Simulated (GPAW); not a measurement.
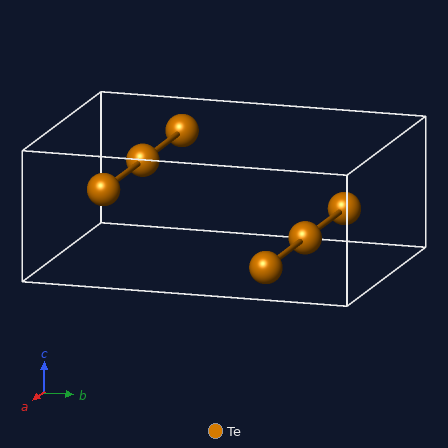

System: Te, space group Imma (No. 74). The picture shows the conventional cell.

Input file:
```
from ase.eos import EquationOfState
from ase.io import Trajectory, read
from ase.units import GPa
from gpaw import GPAW, PW

atoms = read('POSCAR')

traj = Trajectory('eos.traj', 'w')
volumes, energies = [], []
for x in [0.94, 0.96, 0.98, 1.0, 1.02, 1.04, 1.06]:
    a = atoms.copy()
    a.set_cell(atoms.cell * x**(1 / 3), scale_atoms=True)
    calc = GPAW(mode=PW(600),
                xc='PBE',
                kpts={'size': (10, 10, 10), 'gamma': True},
                occupations={'name': 'fermi-dirac', 'width': 0.05},
                nbands=14,
                convergence={'density': 1e-05, 'energy': 1e-05},
                maxiter=150,
                txt=f'eos-{x:.2f}.txt')
    a.calc = calc
    energies.append(a.get_potential_energy(force_consistent=True))
    volumes.append(a.get_volume())
    p = -a.get_stress()[:3].mean() / GPa
    calc.write(f'eos-{x:.2f}.gpw')
    traj.write(a)
    print(f'{x:.2f} {volumes[-1]:10.4f} A^3 {energies[-1]:14.6f} eV {p:9.3f} GPa', flush=True)

v0, e0, B = EquationOfState(volumes, energies, eos='birchmurnaghan').fit()
print(f'V0 = {v0:.4f} A^3, E0 = {e0:.6f} eV, B0 = {B / GPa:.2f} GPa')
```

Command:
```bash
OMP_NUM_THREADS=1 python run.py
```

Calculation (GPAW 26.7.0): PAW DFT in plane waves, on a grid or in atomic orbitals, no spin polarisation; energies at scaled volumes of the given cell, shape and fractions fixed, counted from the fit's minimum, third-order Birch-Murnaghan fit. Level: PBE.

k mesh 10×10×10; occupations Fermi–Dirac; smearing width 0.05 eV; potentials GPAW PAW data sets (gpaw data 1.2.1); wave cutoff 600 eV; program settings basis pw.

What does the calculation give for the energy and pressure against volume? The volume takes the values 33.09, 33.79, 34.49, 35.20, 35.90, 36.61, 37.31 Å³/atom.

A third-order Birch–Murnaghan fit gives V0 = 35.44 Å³/atom, B0 = 42 GPa and B′ = 4.9. The energy is 23.48 meV/atom at volume 33.09 Å³/atom and 11.65 meV/atom at 37.31 Å³/atom; the lowest computed point is at volume 35.20 Å³/atom (0.22 meV/atom), and no other minimum shows. The pressure falls from 3.41 GPa at volume 33.09 Å³/atom to −1.91 GPa at 37.31 Å³/atom, and changes sign near 35.44 Å³/atom.

```tsv
volume (Å³/atom)	energy (meV/atom)	pressure (GPa)
33.09	23.48	3.41
33.79	11.07	2.24
34.49	3.50	1.21
35.20	0.22	0.28
35.90	0.76	-0.53
36.61	4.70	-1.26
37.31	11.65	-1.91
```

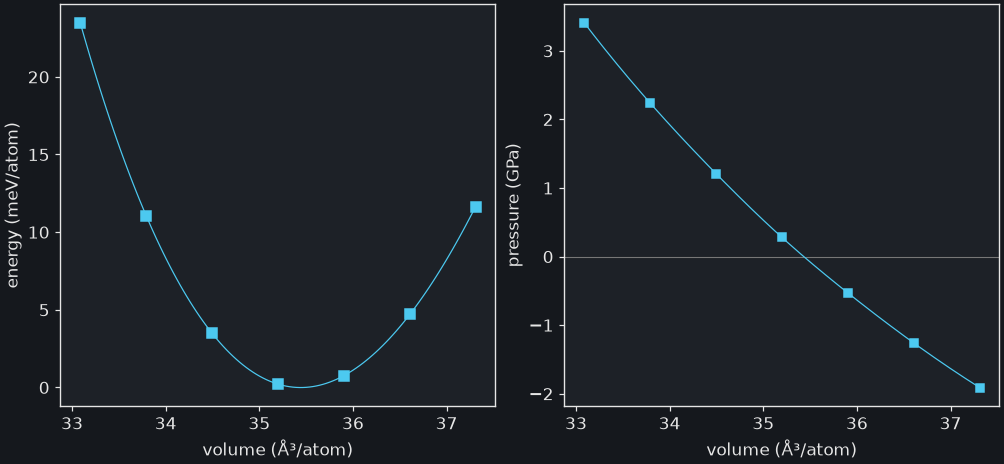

Caveats: shape and atomic fractions are frozen while scaling, which makes layered, chain and framework solids too stiff.

Run time: the PBE equation of state behind this (2 atoms in its input) took 13 min of wall time on one thread of AMD EPYC 7B13 (Zen 3). The host was shared, so the time is rough.
